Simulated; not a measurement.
**SiO2 (P3_221): O_i (6-fold void), q = 0**

Aim: the structure, spin and electronic states of O_i (6-fold void) in SiO2 (P3_221) with charge 0. The model is a cell of 72 host atoms with 1 O put in.

Method: plane-wave PAW DFT, PBEsol, HSE06 and PBE0; relaxation and single points of a defect supercell.

## Step 1: The structure

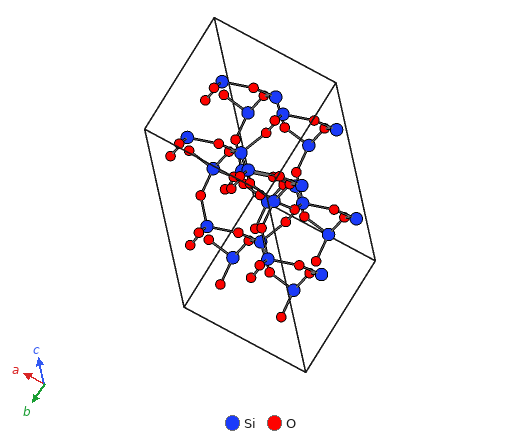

The cell as given, from a free direction (silicon blue, oxygen red).

The cell holds 73 atoms: 24 Si and 49 O. Its edges and angles: a = 9.896 Å, b = 9.896 Å, c = 10.882 Å, α = 90.0°, β = 90.0°, γ = 120.0°. It derives from SiO2 (space group P3_221). Nearest the centre at fractional (0.463, 0.174, 0.405): O73 at 0.00 Å, O9 at 2.18 Å, Si3 at 2.19 Å, O17 at 2.19 Å, O40 at 2.19 Å, O23 at 2.19 Å, O7 at 2.37 Å, O43 at 2.63 Å.

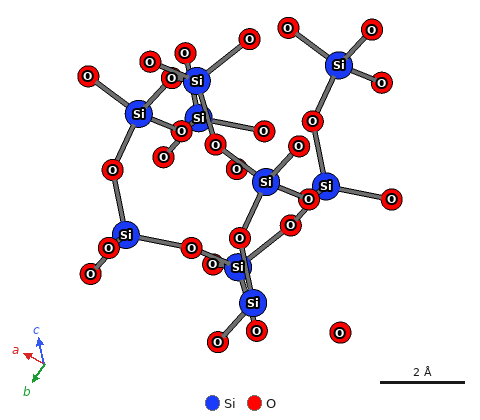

The atoms within 5 Å of the centre. Bonds to atoms that aren't drawn are left out.

As a file:

```xyz
73
Lattice="9.8965 0.0000 0.0000 -4.9482 8.5706 0.0000 0.0000 0.0000 10.8825" Properties=species:S:1:pos:R:3 pbc="T T T"
Si   -1.1635    2.0152    1.8137
Si    1.3106    2.2701    0.0000
Si    2.3270    0.0000    3.6275
O    -1.0939    3.1405    2.9817
O     0.7926    3.6624    4.7954
O     0.3013    1.7677    1.1679
O     1.3802    1.1448    4.2733
O     2.7754    2.5176    0.6458
O     3.2668    0.6229    2.4595
Si   -1.1635    2.0152    7.2550
Si    1.3106    2.2701    5.4412
Si    2.3270    0.0000    9.0687
O    -1.0939    3.1405    8.4229
O     0.7926    3.6624   10.2367
O     0.3013    1.7677    6.6092
O     1.3802    1.1448    9.7145
O     2.7754    2.5176    6.0870
O     3.2668    0.6229    7.9008
Si   -3.6376    6.3005    1.8137
Si   -1.1635    6.5554    0.0000
Si   -0.1471    4.2853    3.6275
O    -3.5680    7.4258    2.9817
O    -1.6815    7.9477    4.7954
O    -2.1728    6.0530    1.1679
O    -1.0939    5.4301    4.2733
O     0.3013    6.8029    0.6458
O     0.7926    4.9082    2.4595
Si   -3.6376    6.3005    7.2550
Si   -1.1635    6.5554    5.4412
Si   -0.1471    4.2853    9.0687
O    -3.5680    7.4258    8.4229
O    -1.6815    7.9477   10.2367
O    -2.1728    6.0530    6.6092
O    -1.0939    5.4301    9.7145
O     0.3013    6.8029    6.0870
O     0.7926    4.9082    7.9008
Si    3.7848    2.0152    1.8137
Si    6.2589    2.2701    0.0000
Si    7.2752    0.0000    3.6275
O     3.8543    3.1405    2.9817
O     5.7409    3.6624    4.7954
O     5.2495    1.7677    1.1679
O     6.3284    1.1448    4.2733
O     7.7236    2.5176    0.6458
O     8.2150    0.6229    2.4595
Si    3.7848    2.0152    7.2550
Si    6.2589    2.2701    5.4412
Si    7.2752    0.0000    9.0687
O     3.8543    3.1405    8.4229
O     5.7409    3.6624   10.2367
O     5.2495    1.7677    6.6092
O     6.3284    1.1448    9.7145
O     7.7236    2.5176    6.0870
O     8.2150    0.6229    7.9008
Si    1.3106    6.3005    1.8137
Si    3.7848    6.5554    0.0000
Si    4.8011    4.2853    3.6275
O     1.3802    7.4258    2.9817
O     3.2668    7.9477    4.7954
O     2.7754    6.0530    1.1679
O     3.8543    5.4301    4.2733
O     5.2495    6.8029    0.6458
O     5.7409    4.9082    2.4595
Si    1.3106    6.3005    7.2550
Si    3.7848    6.5554    5.4412
Si    4.8011    4.2853    9.0687
O     1.3802    7.4258    8.4229
O     3.2668    7.9477   10.2367
O     2.7754    6.0530    6.6092
O     3.8543    5.4301    9.7145
O     5.2495    6.8029    6.0870
O     5.7409    4.9082    7.9008
O     3.7237    1.4855    4.4089
```

Screening for the image-charge correction: ε∞ = (2.49, 2.49, 2.52), ε0 = (4.63, 4.63, 4.85), from a response run on this crystal (DFPT, PBEsol) at that run's own cell.

The cell's shortest repeat is 9.9 Å.

## Step 2: Geometry, PBEsol

Each atom starts 0.05 Å or so off its site in a random direction. Forces are taken at one point at (¼, ¼, ¼).

q0.relax/input.yaml

```yaml
crystal:
  lattice:
    - [4.94823701, 0.0, 0.0]
    - [-2.4741185, 4.28529895, 0.0]
    - [0.0, 0.0, 5.44124108]
  atoms:
    - { symbol: Si, position: [0.0, 0.470263, 0.333333] }
    - { symbol: Si, position: [0.529737, 0.529737, 0.0] }
    - { symbol: Si, position: [0.470263, 0.0, 0.666667] }
    - { symbol: O, position: [0.145358, 0.732865, 0.547981] }
    - { symbol: O, position: [0.587508, 0.854642, 0.881314] }
    - { symbol: O, position: [0.267135, 0.412492, 0.214648] }
    - { symbol: O, position: [0.412492, 0.267135, 0.785352] }
    - { symbol: O, position: [0.854642, 0.587508, 0.118686] }
    - { symbol: O, position: [0.732865, 0.145358, 0.452019] }
  supercell: [2, 2, 2]
  defects:
    - { interstitial: { symbol: O, position: [0.462931, 0.173328, 0.405135] } }
basis:
  ecutwfc: 420
  xc_grid: 2
hamiltonian:
  xc: pbesol
  pseudopotentials: { kind: paw, paw: { folder: soft_1 }, xc_functional: pbe }
kpoints:
  mp_grid: { grid: [1, 1, 1], shift: [0.25, 0.25, 0.25] }
scf:
  occupations: { method: fixed }
  max_iter: 80
output:
  forces: true
  charged_corrections:
    epsilon: [2.49, 2.49, 2.52]
    static_epsilon: [4.63, 4.63, 4.85]
    defect_position: [0.463281, 0.173531, 0.405135]
relax:
  f_tol: 0.02
  max_steps: 60
  random_displacement: { amplitude: 0.05, seed: 2745 }
checkpoint:
  write: "../q0.relax.run"
  compress: false
  write_wavefunctions: true
  write_every: 100000
```

On the command line:

```
dft run input.yaml --threads 8 --pin off --max-ram 18841MiB --backend cpu --events-out ev --progress --plain --runs-dir out
```

Numbers of over 12 decimals in the logs are rounded to 6 here.

What it wrote:

```text
[... repeated set-up lines and file paths are left out, and long positions are rounded to six places ...]
Engine: dft, aarch64-unknown-linux-gnu
Pseudopotentials: kind: paw
Pseudopotential: Si, paw, valence charge 4, recommended cutoff 420 eV (normal), soft_1/Si.paw
Pseudopotential: O, paw, valence charge 6, recommended cutoff 420 eV (normal), soft_1/O.paw
Functional definition: PBEsol
  exchange = pbesol_x
  correlation = pbesol_c
Crystal: 73 atoms, lattice volume = 923.038 Å³
Basis set: ecut = 420 eV, 18049 PW (Γ), exchange–correlation on 144×144×150 points (8 copies of the dense FFT grid, shifted against one another)
Bands: 268, of which v1, the nominal top of the filled ones, is band 195 counted from 1 (194 counted from 0)
Symmetry: 1 space group operations
k-points: 1
Non-local potential: Si, projectors of the file, l = 0: 2, l = 1: 2, l = 2: 1
Non-local potential: O, projectors of the file, l = 0: 2, l = 1: 2, l = 2: 1
PAW form: soft (Blöchl's): semilocal exchange-correlation on the pseudo side does not see the compensation charge
PAW frozen core: Si, regenerated for the run's functional, and the local potential with it (the file was generated under x = pbe(κ = 0.804, μ = 0.219515), c = pbe(β = 0.066725))
PAW frozen core: O, regenerated for the run's functional, and the local potential with it (the file was generated under x = pbe(κ = 0.804, μ = 0.219515), c = pbe(β = 0.066725))
PAW one-centre angular grid: Si, 110 points (default); XC on 64 Gauss nodes
PAW one-centre angular grid: O, 110 points (default); XC on 64 Gauss nodes
Initial density: superposition of atomic densities (chi_scale 0.1, normalization cell, long waves kept (reshape's long-wave potential 0.20 eV rms))
Initial wavefunctions: pseudopotential atomic-orbital guess
Functional: x = pbesol(κ = 0.804, μ = 0.123457), c = pbesol(β = 0.046)
SCF iter   1: F=—  HF=-42505.375478 eV  |F-HF|=—  |Δ(HF+E_count)|=         —  Δρ=1.27e-1  dr2=1.31e2  ethr=3.10e-3  ⟨swp⟩=5.0  Hψ=872  notcnv=0  defer=68
preconditioner: auto → Resta (q_TF=auto, 2.363 Å⁻¹)  ε∞=2.8  [insulator: Δε(μ)=0.041 eV  Ē_g=17.747 eV  n_scr=212 (ndim 8)  ℏωp=24.1 eV  f_vac=0.006  ε∞_Penn≈2.8]
SCF iter   2: F=—  HF=-42470.915367 eV  |F-HF|=—  |Δ(HF+E_count)|=    3.45e1  Δρ=5.56e-2  dr2=1.19e1  ethr=3.10e-3  ⟨swp⟩=4.0  Hψ=625  notcnv=0  defer=71
SCF iter   3: F=—  HF=-42470.221962 eV  |F-HF|=—  |Δ(HF+E_count)|=   6.93e-1  Δρ=3.63e-2  dr2=6.34e0  ethr=3.04e-3  ⟨swp⟩=3.0  Hψ=426  notcnv=0  defer=71
SCF iter   4: F=—  HF=-42469.662257 eV  |F-HF|=—  |Δ(HF+E_count)|=   5.60e-1  Δρ=3.28e-2  dr2=4.67e0  ethr=1.63e-3  ⟨swp⟩=2.0  Hψ=425  notcnv=0  defer=71
SCF iter   5: F=—  HF=-42469.335826 eV  |F-HF|=—  |Δ(HF+E_count)|=   3.26e-1  Δρ=2.23e-2  dr2=1.53e0  ethr=1.20e-3  ⟨swp⟩=3.0  Hψ=349  notcnv=0  defer=70
SCF iter   6: F=—  HF=-42469.340670 eV  |F-HF|=—  |Δ(HF+E_count)|=   4.84e-3  Δρ=2.07e-2  dr2=1.39e0  ethr=3.93e-4  ⟨swp⟩=2.0  Hψ=277  notcnv=0  defer=70
SCF iter   7: F=—  HF=-42469.253195 eV  |F-HF|=—  |Δ(HF+E_count)|=   8.75e-2  Δρ=2.33e-2  dr2=1.63e0  ethr=3.56e-4  ⟨swp⟩=2.0  Hψ=203  notcnv=0  defer=68
SCF iter   8: F=—  HF=-42469.289715 eV  |F-HF|=—  |Δ(HF+E_count)|=   3.65e-2  Δρ=1.92e-2  dr2=1.13e0  ethr=3.56e-4  ⟨swp⟩=2.0  Hψ=277  notcnv=0  defer=68
SCF iter   9: F=—  HF=-42469.277874 eV  |F-HF|=—  |Δ(HF+E_count)|=   1.18e-2  Δρ=1.86e-2  dr2=1.04e0  ethr=2.90e-4  ⟨swp⟩=1.0  Hψ=200  notcnv=0  defer=68
SCF iter  10: F=—  HF=-42469.291516 eV  |F-HF|=—  |Δ(HF+E_count)|=   1.36e-2  Δρ=2.47e-2  dr2=1.81e0  ethr=2.67e-4  ⟨swp⟩=2.0  Hψ=201  notcnv=0  defer=68
SCF iter  11: F=—  HF=-42469.275032 eV  |F-HF|=—  |Δ(HF+E_count)|=   1.65e-2  Δρ=2.51e-2  dr2=2.08e0  ethr=2.67e-4  ⟨swp⟩=1.0  Hψ=200  notcnv=0  defer=68
SCF iter  12: F=—  HF=-42469.302614 eV  |F-HF|=—  |Δ(HF+E_count)|=   2.76e-2  Δρ=1.85e-2  dr2=1.13e0  ethr=2.67e-4  ⟨swp⟩=1.0  Hψ=200  notcnv=0  defer=68
SCF iter  13: F=—  HF=-42469.293014 eV  |F-HF|=—  |Δ(HF+E_count)|=   9.60e-3  Δρ=1.81e-2  dr2=1.11e0  ethr=2.67e-4  ⟨swp⟩=1.0  Hψ=200  notcnv=0  defer=68
SCF iter  14: F=—  HF=-42469.273880 eV  |F-HF|=—  |Δ(HF+E_count)|=   1.91e-2  Δρ=2.09e-2  dr2=1.12e0  ethr=2.67e-4  ⟨swp⟩=1.0  Hψ=200  notcnv=0  defer=68
SCF iter  15: F=—  HF=-42469.271733 eV  |F-HF|=—  |Δ(HF+E_count)|=   2.15e-3  Δρ=1.70e-2  dr2=9.74e-1  ethr=2.67e-4  ⟨swp⟩=1.0  Hψ=200  notcnv=0  defer=68
SCF iter  16: F=—  HF=-42469.269426 eV  |F-HF|=—  |Δ(HF+E_count)|=   2.31e-3  Δρ=1.97e-2  dr2=1.33e0  ethr=2.50e-4  ⟨swp⟩=1.0  Hψ=200  notcnv=0  defer=68
SCF iter  17: F=—  HF=-42469.270831 eV  |F-HF|=—  |Δ(HF+E_count)|=   1.40e-3  Δρ=1.65e-2  dr2=9.29e-1  ethr=2.50e-4  ⟨swp⟩=1.0  Hψ=200  notcnv=0  defer=68
SCF iter  18: F=—  HF=-42469.270364 eV  |F-HF|=—  |Δ(HF+E_count)|=   4.67e-4  Δρ=2.27e-2  dr2=1.76e0  ethr=2.38e-4  ⟨swp⟩=1.0  Hψ=200  notcnv=0  defer=68
SCF iter  19: F=—  HF=-42469.270235 eV  |F-HF|=—  |Δ(HF+E_count)|=   1.29e-4  Δρ=1.61e-2  dr2=8.79e-1  ethr=2.38e-4  ⟨swp⟩=1.0  Hψ=200  notcnv=0  defer=68
SCF iter  20: F=—  HF=-42469.268593 eV  |F-HF|=—  |Δ(HF+E_count)|=   1.64e-3  Δρ=8.85e-3  dr2=2.07e-1  ethr=2.25e-4  ⟨swp⟩=1.0  Hψ=200  notcnv=0  defer=68
SCF iter  21: F=—  HF=-42469.268470 eV  |F-HF|=—  |Δ(HF+E_count)|=   1.22e-4  Δρ=4.47e-3  dr2=6.77e-2  ethr=5.32e-5  ⟨swp⟩=1.0  Hψ=200  notcnv=0  defer=68
SCF iter  22: F=—  HF=-42469.268524 eV  |F-HF|=—  |Δ(HF+E_count)|=   5.34e-5  Δρ=6.98e-3  dr2=1.47e-1  ethr=1.74e-5  ⟨swp⟩=1.0  Hψ=200  notcnv=0  defer=68
SCF iter  23: F=—  HF=-42469.268598 eV  |F-HF|=—  |Δ(HF+E_count)|=   7.40e-5  Δρ=8.59e-3  dr2=2.52e-1  ethr=1.74e-5  ⟨swp⟩=1.0  Hψ=200  notcnv=0  defer=68
SCF iter  24: F=—  HF=-42469.268484 eV  |F-HF|=—  |Δ(HF+E_count)|=   1.14e-4  Δρ=5.60e-3  dr2=1.07e-1  ethr=1.74e-5  ⟨swp⟩=1.0  Hψ=200  notcnv=0  defer=68
SCF iter  25: F=—  HF=-42469.268418 eV  |F-HF|=—  |Δ(HF+E_count)|=   6.59e-5  Δρ=1.75e-3  dr2=1.04e-2  ethr=1.74e-5  ⟨swp⟩=1.0  Hψ=200  notcnv=0  defer=68
SCF iter  26: F=—  HF=-42469.268412 eV  |F-HF|=—  |Δ(HF+E_count)|=   5.79e-6  Δρ=8.18e-4  dr2=2.28e-3  ethr=2.66e-6  ⟨swp⟩=1.0  Hψ=200  notcnv=0  defer=68
SCF iter  27: F=—  HF=-42469.267522 eV  |F-HF|=—  |Δ(HF+E_count)|=   8.90e-4  Δρ=1.31e-4  dr2=4.57e-5  ethr=5.85e-7  ⟨swp⟩=1.0  Hψ=200  notcnv=0  defer=68
SCF iter  28: F=—  HF=-42469.267522 eV  |F-HF|=—  |Δ(HF+E_count)|=   1.66e-7  Δρ=3.68e-4  dr2=3.51e-4  ethr=1.17e-8  ⟨swp⟩=1.0  Hψ=200  notcnv=0  defer=68
SCF iter  29: F=—  HF=-42469.267522 eV  |F-HF|=—  |Δ(HF+E_count)|=   7.72e-8  Δρ=3.08e-4  dr2=2.78e-4  ethr=1.17e-8  ⟨swp⟩=1.0  Hψ=200  notcnv=0  defer=68
[...]
relax step  10: F+E_penalty+E_count = -42474.08657575 eV  Δ(F+E_penalty+E_count) = -9.434e-3 eV  max|allowed force component| = 3.239e-1 eV/Å  Δτ_max = 0.0832 Å  (6 SCF iters, dr2 threshold 1.80e-5 eV, accepted)
relax step  11: F+E_penalty+E_count = -42474.10208035 eV  Δ(F+E_penalty+E_count) = -1.550e-2 eV  max|allowed force component| = 1.319e-1 eV/Å  Δτ_max = 0.0255 Å  (5 SCF iters, dr2 threshold 4.64e-5 eV, accepted)
relax step  12: F+E_penalty+E_count = -42474.10781721 eV  Δ(F+E_penalty+E_count) = -5.737e-3 eV  max|allowed force component| = 2.564e-1 eV/Å  Δτ_max = 0.0625 Å  (7 SCF iters, dr2 threshold 2.89e-6 eV, accepted)
relax step  13: F+E_penalty+E_count = -42474.11802607 eV  Δ(F+E_penalty+E_count) = -1.021e-2 eV  max|allowed force component| = 2.061e-1 eV/Å  Δτ_max = 0.0675 Å  (6 SCF iters, dr2 threshold 1.09e-5 eV, accepted)
relax step  14: F+E_penalty+E_count = -42474.15659426 eV  Δ(F+E_penalty+E_count) = -3.857e-2 eV  max|allowed force component| = 4.205e-1 eV/Å  Δτ_max = 0.1368 Å  (7 SCF iters, dr2 threshold 2.74e-5 eV, accepted)
relax step  15: F+E_penalty+E_count = -42474.26938909 eV  Δ(F+E_penalty+E_count) = -1.128e-1 eV  max|allowed force component| = 5.912e-1 eV/Å  Δτ_max = 0.1927 Å  (6 SCF iters, dr2 threshold 1.00e-4 eV, accepted)
relax step  16: F+E_penalty+E_count = -42474.37857744 eV  Δ(F+E_penalty+E_count) = -1.092e-1 eV  max|allowed force component| = 5.984e-1 eV/Å  Δτ_max = 0.1942 Å  (6 SCF iters, dr2 threshold 1.00e-4 eV, accepted)
relax step  17: F+E_penalty+E_count = -42474.64481504 eV  Δ(F+E_penalty+E_count) = -2.662e-1 eV  max|allowed force component| = 4.462e-1 eV/Å  Δτ_max = 0.2000 Å  (6 SCF iters, dr2 threshold 1.00e-4 eV, accepted)
relax step  18: F+E_penalty+E_count = -42474.74847098 eV  Δ(F+E_penalty+E_count) = -1.037e-1 eV  max|allowed force component| = 5.490e-1 eV/Å  Δτ_max = 0.2000 Å  (6 SCF iters, dr2 threshold 1.00e-4 eV, accepted)
relax step  19: F+E_penalty+E_count = -42474.92688564 eV  Δ(F+E_penalty+E_count) = -1.784e-1 eV  max|allowed force component| = 1.086e0 eV/Å  Δτ_max = 0.2000 Å  (6 SCF iters, dr2 threshold 1.00e-4 eV, accepted)
relax step  20: F+E_penalty+E_count = -42475.03471203 eV  Δ(F+E_penalty+E_count) = -1.078e-1 eV  max|allowed force component| = 1.783e0 eV/Å  Δτ_max = 0.1946 Å  (6 SCF iters, dr2 threshold 1.00e-4 eV, accepted)
relax step  21: F+E_penalty+E_count = -42475.28746318 eV  Δ(F+E_penalty+E_count) = -2.528e-1 eV  max|allowed force component| = 7.184e-1 eV/Å  Δτ_max = 0.2000 Å  (7 SCF iters, dr2 threshold 1.00e-4 eV, accepted)
relax step  22: F+E_penalty+E_count = -42475.33421893 eV  Δ(F+E_penalty+E_count) = -4.676e-2 eV  max|allowed force component| = 3.892e-1 eV/Å  Δτ_max = 0.1377 Å  (6 SCF iters, dr2 threshold 8.38e-5 eV, accepted)
relax step  23: F+E_penalty+E_count = -42475.34112933 eV  Δ(F+E_penalty+E_count) = -6.910e-3 eV  max|allowed force component| = 1.558e-1 eV/Å  Δτ_max = 0.0433 Å  (6 SCF iters, dr2 threshold 2.46e-5 eV, accepted)
relax step  24: F+E_penalty+E_count = -42475.34430112 eV  Δ(F+E_penalty+E_count) = -3.172e-3 eV  max|allowed force component| = 4.013e-2 eV/Å  Δτ_max = 0.0201 Å  (6 SCF iters, dr2 threshold 3.89e-6 eV, accepted)
SCF iter   1: F=—  HF=-42475.345825 eV  |F-HF|=—  |Δ(HF+E_count)|=         —  Δρ=4.21e-4  dr2=7.15e-4  ethr=2.17e-6  ⟨swp⟩=5.0  Hψ=534  notcnv=0  defer=71
SCF iter   2: F=—  HF=-42475.345652 eV  |F-HF|=—  |Δ(HF+E_count)|=   1.73e-4  Δρ=2.23e-4  dr2=2.13e-4  ethr=1.83e-7  ⟨swp⟩=2.0  Hψ=423  notcnv=0  defer=69
SCF iter   3: F=—  HF=-42475.345604 eV  |F-HF|=—  |Δ(HF+E_count)|=   4.79e-5  Δρ=5.80e-5  dr2=2.22e-5  ethr=5.45e-8  ⟨swp⟩=2.0  Hψ=397  notcnv=0  defer=66
SCF iter   4: F=—  HF=-42475.344596 eV  |F-HF|=—  |Δ(HF+E_count)|=   1.01e-3  Δρ=1.71e-5  dr2=1.83e-6  ethr=5.70e-9  ⟨swp⟩=3.0  Hψ=398  notcnv=0  defer=66
SCF iter   5: F=—  HF=-42475.344596 eV  |F-HF|=—  |Δ(HF+E_count)|=   3.00e-7  Δρ=1.31e-5  dr2=1.21e-6  ethr=4.69e-10  ⟨swp⟩=3.0  Hψ=399  notcnv=0  defer=66
SCF iter   6: F=-42475.344596 eV  HF=-42475.344596 eV  |F-HF|=4.98e-9  |Δ(HF+E_count)|=   1.98e-7  Δρ=2.52e-6  dr2=5.65e-8  ethr=2.56e-11  ⟨swp⟩=4.0  Hψ=1062  notcnv=0
SCF 25 converged in 6 iterations: F = -42475.344596 eV  dr2 = 5.65e-8
relax step  25: F+E_penalty+E_count = -42475.34459578 eV  Δ(F+E_penalty+E_count) = -2.947e-4 eV  max|allowed force component| = 1.041e-2 eV/Å  Δτ_max = 0.0059 Å  (6 SCF iters, accepted)
NSCF: frozen V_eff on 1 k-points
the band table was solved once a step of the walk had ended and its energy, with any forces and stress, was formed, with the checks that follow a solve (1456 applications of the Hamiltonian). They found nothing against the state; [...]
SCF converged after 6 iterations
Free energy (F): -42475.344596 eV
Harris-Foulkes:  -42475.344596 eV  (|F-HF|=4.98e-9)
Internal energy: -42475.344596 eV  (E = F + TS)
E sigma→0 (E₀):  -42475.344596 eV
Fermi energy:    3.147652 eV
--- Per-component energies (eV) ---
  E_band       = -1730.193681
  E_kinetic    = 9460.178774
  E_local      = -23789.935926  (includes V_loc(G=0)·N_el)
  E_nonlocal   = 3113.518483
  E_hartree    = 8668.442647
  E_xc         = -4830.414735
  E_vxc        = -5623.892887  (∫ρ·V_xc dr)
  E_paw        = -19690.234759  (= ΣΔE_a)
  E_vpaw       = -2226.988970  (= ΣTr[D̂ρ^β])
  E_aug_tail   = 0.040737  (compensation charges beyond the density's cutoff)
  E_ewald      = -15409.426383
  E_core_change = 2.486565  (= ΣΔE_core)
  E_smearing   = -0.000000  (= −TS)
  E_closure    = -0.000000  (closes the sum)
  Σ components = -42475.344596   (vs F -42475.344596, Δ=0.00e0)
--- Forces (eV/Å), atoms counted from 1 ---
  atom   1  Si     0.00155205     0.00124034     0.00132549
  atom   2  Si     0.00092466     0.00008080     0.00077440
  atom   3  Si     0.00152771     0.00014470     0.00062842
  [... 3 atoms left out ...]
  atom   7  O     -0.00084294    -0.00352101    -0.00343846
  [... 1 atom left out ...]
  atom   9  O      0.00109713     0.00135654    -0.00110933
  [... 7 atoms left out ...]
  atom  17  O     -0.00058191    -0.00517556    -0.00176974
  [... 5 atoms left out ...]
  atom  23  O     -0.00011245     0.00043174     0.00145632
  [... 13 atoms left out ...]
  atom  37  Si     0.00093888     0.00136385     0.00002863
  [... 2 atoms left out ...]
  atom  40  O      0.00004331    -0.00046642     0.00205542
  [... 2 atoms left out ...]
  atom  43  O      0.00029925    -0.00048535    -0.00138117
  [... 7 atoms left out ...]
  atom  51  O      0.00135751    -0.00012055     0.00196360
  [... 21 atoms left out ...]
  atom  73  O     -0.00219901     0.00173431     0.00504569
  max |Σ_I F_I| component: 1.46e-4 eV/Å
--- Band table (eV) ---
  k-point 0: bands = ["-18.4073", "-16.7540", "-16.6149", "-16.5705", [... 260 left out ...] "14.0370", "14.1137", "14.1393", "14.1883"]
--- Relaxed structure (25 steps of the walk, 25 accepted, 0 SCFs on fresh bases) ---
  F+E_penalty+E_count = -42475.34459578 eV   max|allowed force component| = 1.041e-2 eV/Å
  atoms:
    - { symbol: Si, position: [0.003314, 0.231737, 0.165183] }
    - { symbol: Si, position: [0.267190, 0.264078, -0.002795] }
    - { symbol: Si, position: [0.228974, -0.003323, 0.324821] }
    [... 3 atoms left out ...]
    - { symbol: O, position: [0.182232, 0.125211, 0.370527] }
    [... 1 atom left out ...]
    - { symbol: O, position: [0.365594, 0.069648, 0.221285] }
    [... 7 atoms left out ...]
    - { symbol: O, position: [0.483401, 0.359943, 0.609853] }
    [... 5 atoms left out ...]
    - { symbol: O, position: [0.285410, 0.929959, 0.438465] }
    [... 13 atoms left out ...]
    - { symbol: Si, position: [0.501186, 0.231415, 0.161411] }
    [... 2 atoms left out ...]
    - { symbol: O, position: [0.572896, 0.362766, 0.267937] }
    [... 2 atoms left out ...]
    - { symbol: O, position: [0.705082, 0.128578, 0.392725] }
    [... 7 atoms left out ...]
    - { symbol: O, position: [0.640193, 0.201950, 0.611605] }
    [... 21 atoms left out ...]
    - { symbol: O, position: [0.415252, 0.261009, 0.500980] }
```

It took 2.6 min on 8 threads of Arm Neoverse V2, shared host; peak memory 1.6 GiB; 19 min of CPU time.

[end of part 1 of 3]

[Logs are printed without paths, hosts, clocks, repeated set-up lines and the standing remarks that a program may print on its own settings, such as how far it seeks lower states.]

[Hosts, paths, dates, database ids (printed as entryN), source tags and the programs' standing remarks are cut or masked in the printed files.]

[A defect's name tells the site on which it was built; relaxed atoms can leave that site.]

[For some hosts the program warned that the k-mesh of the response run may be too coarse for force constants and the static dielectric constant; such warnings are not shown here.]
